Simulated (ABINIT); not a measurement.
# Geometry relaxation of GdSe (part 1 of 2)

GdSe (Fm-3m, 2 atoms in the cell), computed with Kohn-Sham DFT of a periodic cell, PBEsol, JTH PAW PBE v2.0, spin-polarised (ABINIT 10.8.3).

The structure derives from an entry of the Crystallography Open Database.

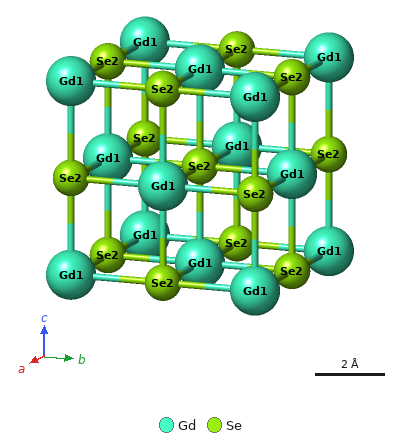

**Figure 1.** The structure as given in the input (ball-and-stick view of the cell 4 times as large as that of the calculation, set on its symmetry axes, seen slightly off an axis; atoms are numbered from 1 in the order of the input). An atom can appear more than once, as a periodic image. Near neighbours in the periodic cell (some may lie outside the picture): Gd has 6 Se at 2.89 Å; Se has 6 Gd at 2.89 Å.

### Results in brief

- outcome: converged
- space group (tolerance 0.01 Å): Fm-3m (225)
- electrons treated: 24
- free energy: −3327.0328 eV
- Fermi energy: 3.857 eV
- gap on the k-point mesh: none (metallic)
- net moment of the cell: 6.86 μB
- pressure: 0.00 GPa
- final volume: 47.93 Å³
- largest force (length of the vector) at the end: under 0.001 eV/Å
- final cell: a = 4.077 Å, b = 4.077 Å, c = 4.077 Å, α = 60.00°, β = 60.00°, γ = 60.00°
- hardware: 1 thread of Arm Neoverse V1, 112 GiB of memory available, shared host
- wall time: 5.1 min
- peak memory: 0.2 GiB

### Input file
```
# Pseudopotentials
pp_dirpath "./"
pseudos "Gd.GGA_PBE-JTH.xml, Se.GGA_PBE-JTH.xml"

# Structure
acell 3*1.0 Angstrom
rprim
     0.0000000000     2.8855000000     2.8855000000
     2.8855000000     0.0000000000     2.8855000000
     2.8855000000     2.8855000000     0.0000000000
ntypat 2
znucl 64 34
natom 2
typat 1 2
chkprim 0
chksymtnons 0
tolsym 1.0e-6
xred
            0.0            0.0            0.0
            1/2            1/2            1/2

# Plane-wave basis
ecut 20.0
pawecutdg 40.0
pawxcdev 0
ecutsm 0.5

# k points
kptopt 1
ngkpt 6 6 6
nshiftk 1
shiftk 0.0 0.0 0.0

# Exchange and correlation
ixc -116133

# Bands and occupations
nband 21
occopt 3
tsmear 0.05 eV

# Spin
nsppol 2
spinat
     0.0000000000     0.0000000000     7.0000000000
     0.0000000000     0.0000000000     0.0000000000

# SCF cycle
nstep 80
tolvrs 1.0e-10

# Output
iomode 3
prteig 0
prtebands 0
prtwf 0
prtden 0

# Relaxation
ionmov 2
optcell 2
ntime 50
tolmxf 2.0e-5
dilatmx 1.08
```

Launched with:
```bash
abinit run.abi > log 2>&1
```

### The program's output
```
.Version 10.8.3 of ABINIT
 Symmetries : space group Fm -3 m (#225); Bravais cF (face-center cubic)
================================================================================
 Values of the parameters that define the memory need of the present run
     intxc =       0    ionmov =       2      iscf =      17    lmnmax =      32
     lnmax =       8     mgfft =      36  mpssoang =       4    mqgrid =    3001
     natom =       2  nloc_mem =       2    nspden =       2   nspinor =       1
    nsppol =       2      nsym =      48    n1xccc =       1    ntypat =       2
    occopt =       3   xclevel =       2
       mpw =        1763          nfft =       46656          nkpt =          16
 PAW method is used; the additional fine FFT grid is defined by:
   mgfftf=        48    nfftf =    110592
================================================================================
================================================================================

--------------------------------------------------------------------------------
------------- Echo of variables that govern the present computation ------------
--------------------------------------------------------------------------------
 -outvars: echo values of preprocessed input variables --------
            acell      1.8897261259E+00  1.8897261259E+00  1.8897261259E+00 Bohr
              amu      1.57250000E+02  7.89600000E+01
          chkprim           0
      chksymtnons           0
          dilatmx      1.08000000E+00
             ecut      2.00000000E+01 Hartree
           ecutsm      5.00000000E-01 Hartree
           ionmov           2
              ixc     -116133
         kptrlatt        6    0    0      0    6    0      0    0    6
          kptrlen      4.62685825E+01
            natom           2
            nband          21
            ngfft          36      36      36
          ngfftdg          48      48      48
             nkpt          16
           nspden           2
           nsppol           2
            nstep          80
             nsym          48
            ntime          50
           ntypat           2
           occopt           3
          optcell           2
        pawecutdg      4.00000000E+01 Hartree
         pawxcdev           0
           prtden           0
        prtebands           0
           prteig           0
            prtwf           0
            rprim      0.0000000000E+00  2.8855000000E+00  2.8855000000E+00
                       2.8855000000E+00  0.0000000000E+00  2.8855000000E+00
                       2.8855000000E+00  2.8855000000E+00  0.0000000000E+00
          spgroup         225
           spinat      0.0000000000E+00  0.0000000000E+00  7.0000000000E+00
                       0.0000000000E+00  0.0000000000E+00  0.0000000000E+00
           tolmxf      2.00000000E-05
           tolsym      1.00000000E-06
           tolvrs      1.00000000E-10
           tsmear      1.83746611E-03 Hartree
            typat      1  2
           useylm           1
           xangst      0.0000000000E+00  0.0000000000E+00  0.0000000000E+00
                       2.8855000000E+00  2.8855000000E+00  2.8855000000E+00
            xcart      0.0000000000E+00  0.0000000000E+00  0.0000000000E+00
                       5.4528047363E+00  5.4528047363E+00  5.4528047363E+00
             xred      0.0000000000E+00  0.0000000000E+00  0.0000000000E+00
                       5.0000000000E-01  5.0000000000E-01  5.0000000000E-01
            znucl       64.00000   34.00000

================================================================================

 chkinp: Checking input parameters for consistency.

================================================================================
== DATASET  1 ==================================================================

--- !DatasetInfo
iteration_state: {dtset: 1, }
dimensions: {natom: 2, nkpt: 16, mband: 21, nsppol: 2, nspinor: 1, nspden: 2, mpw: 1763, }
cutoff_energies: {ecut:  20.0, pawecutdg:  40.0, }
electrons: {nelect:   2.40000000E+01, charge:   0.00000000E+00, occopt:   3.00000000E+00, tsmear:   1.83746611E-03, }
meta: {optdriver: 0, ionmov: 2, optcell: 2, iscf: 17, paral_kgb: 0, }
...

 Real(R)+Recip(G) space primitive vectors, cartesian coordinates (Bohr,Bohr^-1):
 R(1)=  0.0000000  5.4528047  5.4528047  G(1)= -0.0916959  0.0916959  0.0916959
 R(2)=  5.4528047  0.0000000  5.4528047  G(2)=  0.0916959 -0.0916959  0.0916959
 R(3)=  5.4528047  5.4528047  0.0000000  G(3)=  0.0916959  0.0916959 -0.0916959
 Unit cell volume ucvol=  3.2425735E+02 bohr^3
 Angles (23,13,12)=  6.00000000E+01  6.00000000E+01  6.00000000E+01 degrees

 Coarse grid specifications (used for wave-functions):

 getcut: wavevector=  0.0000  0.0000  0.0000  ngfft=  36  36  36
         ecut(hartree)=     23.328   => boxcut(ratio)=   2.14716

 Fine grid specifications (used for densities):

 getcut: wavevector=  0.0000  0.0000  0.0000  ngfft=  48  48  48
         ecut(hartree)=     46.656   => boxcut(ratio)=   2.02436

--- Pseudopotential description ------------------------------------------------
- pspini: atom type   1  psp file is ./Gd.GGA_PBE-JTH.xml
 Pseudopotential format is: paw10
 basis_size (lnmax)=  8 (lmn_size= 32), orbitals=   0   0   1   1   2   2   3   3
 Spheres core radius: rc_sph= 2.51208759
 Shapefunction is SIN type: shapef(r)=[sin(pi*r/rshp)/(pi*r/rshp)]**2
 Radius for shape functions =  2.31972311
 Compensation charge density is not taken into account in XC energy/potential

- pspini: atom type   2  psp file is ./Se.GGA_PBE-JTH.xml
 Pseudopotential format is: paw10
 basis_size (lnmax)=  4 (lmn_size=  8), orbitals=   0   0   1   1
 Spheres core radius: rc_sph= 2.21132333
 Shapefunction is BESSEL type: shapef(r,l)=aa(1,l)*jl(q(1,l)*r)+aa(2,l)*jl(q(2,l)*r)
 Radius for shape functions =  2.00656599
 Compensation charge density is not taken into account in XC energy/potential

   2.74317919E+03                                ecore*ucvol(ha*bohr**3)
--------------------------------------------------------------------------------

================================================================================

=== [ionmov= 2] Broyden-Fletcher-Goldfarb-Shanno method (forces)
================================================================================

--- Iteration: ( 1/50) Internal Cycle: (1/1)
--------------------------------------------------------------------------------

---SELF-CONSISTENT-FIELD CONVERGENCE--------------------------------------------

--- !BeginCycle
iteration_state: {dtset: 1, itime: 1, icycle: 1, }
solver: {iscf: 17, nstep: 80, nline: 4, wfoptalg: 10, }
tolerances: {tolvrs: 1.00E-10, }
...

     iter   Etot(hartree)      deltaE(h)  residm     nres2   difmagsph maxmagsph
 ETOT  1  -128.71999013030    -1.287E+02 8.458E-01 1.115E+03 9.416E-01 9.416E-01
 ETOT  2  -145.32319863094    -1.660E+01 4.319E-01 4.134E+03 8.393E-01 1.781E+00
 ETOT  3  -126.33660720383     1.899E+01 1.446E-01 1.656E+03 1.761E+00 1.994E-02
 ETOT  4  -126.18695987229     1.496E-01 1.644E+00 1.515E+03 3.476E-01 3.676E-01
 ETOT  5  -122.64362162416     3.543E+00 1.575E+01 8.378E+02 5.677E-01 2.001E-01
 ETOT  6  -121.92970963113     7.139E-01 1.812E+00 2.926E+01 2.959E+00 2.759E+00
 ETOT  7  -122.10640997163    -1.767E-01 1.501E-01 1.537E+02 3.083E+00 5.841E+00
 ETOT  8  -122.13446029581    -2.805E-02 4.554E-02 9.891E+01 1.769E-01 6.018E+00
 ETOT  9  -122.21055918000    -7.610E-02 6.999E-02 1.041E+02 1.683E-01 5.850E+00
 ETOT 10  -124.35077380644    -2.140E+00 1.707E+00 1.060E+03 5.824E+00 2.606E-02
 ETOT 11  -122.34928014923     2.001E+00 1.076E+00 1.510E+02 4.636E+00 4.662E+00
 ETOT 12  -122.19214008965     1.571E-01 5.072E-01 5.330E+01 1.982E+00 6.644E+00
 ETOT 13  -122.27288510822    -8.075E-02 2.086E-02 4.596E+01 5.121E-02 6.695E+00
 ETOT 14  -122.34430612828    -7.142E-02 5.071E-02 1.213E+02 1.522E+00 5.173E+00
 ETOT 15  -122.19956575400     1.447E-01 8.336E-02 5.293E+01 1.522E+00 6.695E+00
 ETOT 16  -122.21862634914    -1.906E-02 5.341E-03 5.245E+01 7.940E-02 6.615E+00
 ETOT 17  -122.27077661971    -5.215E-02 2.000E-01 4.291E+01 1.152E-01 6.500E+00
 ETOT 18  -122.19637700997     7.440E-02 5.633E-02 5.283E+01 1.322E-01 6.632E+00
 ETOT 19  -122.19956521882    -3.188E-03 2.333E-02 3.985E+01 2.661E-01 6.366E+00
 ETOT 20  -122.55089599892    -3.513E-01 5.542E-01 3.565E+02 1.868E+00 4.498E+00
 ETOT 21  -122.30088788080     2.500E-01 1.955E-01 2.007E+01 2.373E+00 6.871E+00
 ETOT 22  -122.28193352354     1.895E-02 1.406E-02 1.048E+01 9.438E-02 6.966E+00
 ETOT 23  -122.26664030874     1.529E-02 3.874E-02 1.229E+00 2.580E-02 6.940E+00
 ETOT 24  -122.26680483877    -1.645E-04 1.545E-03 1.133E+00 8.680E-03 6.947E+00
 ETOT 25  -122.26583141980     9.734E-04 2.102E-03 3.673E-01 5.951E-02 6.887E+00
 ETOT 26  -122.26607120046    -2.398E-04 1.045E-04 1.195E-01 2.441E-02 6.863E+00
 ETOT 27  -122.26618981077    -1.186E-04 7.782E-05 6.260E-03 3.478E-02 6.828E+00
 ETOT 28  -122.26619672859    -6.918E-06 3.629E-05 1.577E-03 5.027E-03 6.823E+00
 ETOT 29  -122.26619788616    -1.158E-06 6.511E-05 4.055E-04 3.817E-03 6.819E+00
 ETOT 30  -122.26619823496    -3.488E-07 1.770E-05 4.223E-04 7.210E-03 6.812E+00
 ETOT 31  -122.26619725796     9.770E-07 3.185E-05 2.327E-05 4.494E-03 6.817E+00
 ETOT 32  -122.26619725784     1.212E-10 1.290E-05 1.686E-06 7.399E-04 6.816E+00
 ETOT 33  -122.26619727767    -1.983E-08 1.601E-05 1.038E-06 4.445E-05 6.816E+00
 ETOT 34  -122.26619727864    -9.738E-10 7.131E-06 1.050E-07 1.966E-04 6.816E+00
 ETOT 35  -122.26619727885    -2.025E-10 8.139E-06 3.255E-09 6.202E-05 6.816E+00
 ETOT 36  -122.26619727902    -1.686E-10 3.845E-06 4.956E-09 3.269E-06 6.816E+00
 ETOT 37  -122.26619727901     2.771E-12 4.224E-06 6.540E-10 1.739E-05 6.816E+00
 ETOT 38  -122.26619727902    -2.046E-12 2.090E-06 1.037E-10 2.507E-06 6.816E+00
 ETOT 39  -122.26619727902    -3.979E-13 2.258E-06 4.417E-11 9.207E-07 6.816E+00

 At SCF step   39       nres2   =  4.42E-11 < tolvrs=  1.00E-10 =>converged.

 Cartesian components of stress tensor (hartree/bohr^3)
  sigma(1 1)=  6.87502271E-06  sigma(3 2)=  0.00000000E+00
  sigma(2 2)=  6.87502271E-06  sigma(3 1)=  0.00000000E+00
  sigma(3 3)=  6.87502271E-06  sigma(2 1)=  0.00000000E+00

--- !ResultsGS
iteration_state: {dtset: 1, itime: 1, icycle: 1, }
comment   : Summary of ground state results
lattice_vectors:
- [  0.0000000,   5.4528047,   5.4528047, ]
- [  5.4528047,   0.0000000,   5.4528047, ]
- [  5.4528047,   5.4528047,   0.0000000, ]
lattice_lengths: [   7.71143,    7.71143,    7.71143, ]
lattice_angles: [ 60.000,  60.000,  60.000, ] # degrees, (23, 13, 12)
lattice_volume:   3.2425735E+02
convergence: {deltae: -3.979E-13, res2:  4.417E-11, residm:  2.258E-06, diffor: null, }
etotal    :  -1.22266197E+02
entropy   :   0.00000000E+00
fermie    :   1.41265478E-01
cartesian_stress_tensor: # hartree/bohr^3
- [  6.87502271E-06,   0.00000000E+00,   0.00000000E+00, ]
- [  0.00000000E+00,   6.87502271E-06,   0.00000000E+00, ]
- [  0.00000000E+00,   0.00000000E+00,   6.87502271E-06, ]
pressure_GPa:  -2.0227E-01
xred      :
- [  0.0000E+00,   0.0000E+00,   0.0000E+00, Gd]
- [  5.0000E-01,   5.0000E-01,   5.0000E-01, Se]
cartesian_forces: # hartree/bohr
- [ -0.00000000E+00,  -0.00000000E+00,  -0.00000000E+00, ]
- [ -0.00000000E+00,  -0.00000000E+00,  -0.00000000E+00, ]
force_length_stats: {min:   0.00000000E+00, max:   0.00000000E+00, mean:   0.00000000E+00, }
...

 Integrated electronic and magnetization densities in atomic spheres:
 ------------------------------------------------------------------------------------------------------------
 Radius=ratsph(iatom), smearing ratsm=  0.0000. Diff(up-dn)=approximate z local magnetic moment.
    Atom    Radius    up_density   dn_density  Total(up+dn)  Diff(up-dn)
    1 Gd   2.51209    11.167926     4.352234     15.520159     6.815692
    2 Se   2.21132     2.025801     2.052868      4.078669    -0.027068
 ------------------------------------------------------------------------------------------------------------
  Sum:                13.193726     6.405102     19.598829     6.788624
 Total magnetization (from the atomic spheres):                6.788624
 Total magnetization (exact up - dn):                          6.862114

---OUTPUT-----------------------------------------------------------------------

 Cartesian coordinates (xcart) [bohr]
  0.00000000000000E+00  0.00000000000000E+00  0.00000000000000E+00
  5.45280473630691E+00  5.45280473630691E+00  5.45280473630691E+00
 Reduced coordinates (xred)
  0.00000000000000E+00  0.00000000000000E+00  0.00000000000000E+00
  5.00000000000000E-01  5.00000000000000E-01  5.00000000000000E-01
 Cartesian forces (fcart) [Ha/bohr]; max,rms= 0.00000E+00 0.00000E+00 (free atoms)
 -0.00000000000000E+00 -0.00000000000000E+00 -0.00000000000000E+00
 -0.00000000000000E+00 -0.00000000000000E+00 -0.00000000000000E+00
 Gradient of E wrt nuclear positions in reduced coordinates (gred)
  0.00000000000000E+00  0.00000000000000E+00  0.00000000000000E+00
  0.00000000000000E+00  0.00000000000000E+00  0.00000000000000E+00
 Scale of Primitive Cell (acell) [bohr]
  1.88972612590778E+00  1.88972612590778E+00  1.88972612590778E+00
 Real space primitive translations (rprimd) [bohr]
  0.00000000000000E+00  5.45280473630691E+00  5.45280473630691E+00
  5.45280473630691E+00  0.00000000000000E+00  5.45280473630691E+00
  5.45280473630691E+00  5.45280473630691E+00  0.00000000000000E+00
 Unitary Cell Volume (ucvol) [Bohr^3]=  3.24257353361108E+02
 Angles (23,13,12)= [degrees]
  6.00000000000000E+01  6.00000000000000E+01  6.00000000000000E+01
 Lengths [Bohr]
  7.71143041105747E+00  7.71143041105747E+00  7.71143041105747E+00
 Stress tensor in cartesian coordinates (strten) [Ha/bohr^3]
  6.87502271460097E-06  0.00000000000000E+00  0.00000000000000E+00
  0.00000000000000E+00  6.87502271460444E-06  0.00000000000000E+00
  0.00000000000000E+00  0.00000000000000E+00  6.87502271458362E-06
 Total energy (etotal) [Ha]= -1.22266197279015E+02

--- Iteration: ( 2/50) Internal Cycle: (1/1)
--------------------------------------------------------------------------------

---SELF-CONSISTENT-FIELD CONVERGENCE--------------------------------------------

--- !BeginCycle
iteration_state: {dtset: 1, itime: 2, icycle: 1, }
solver: {iscf: 17, nstep: 80, nline: 4, wfoptalg: 10, }
tolerances: {tolvrs: 1.00E-10, }
...
```
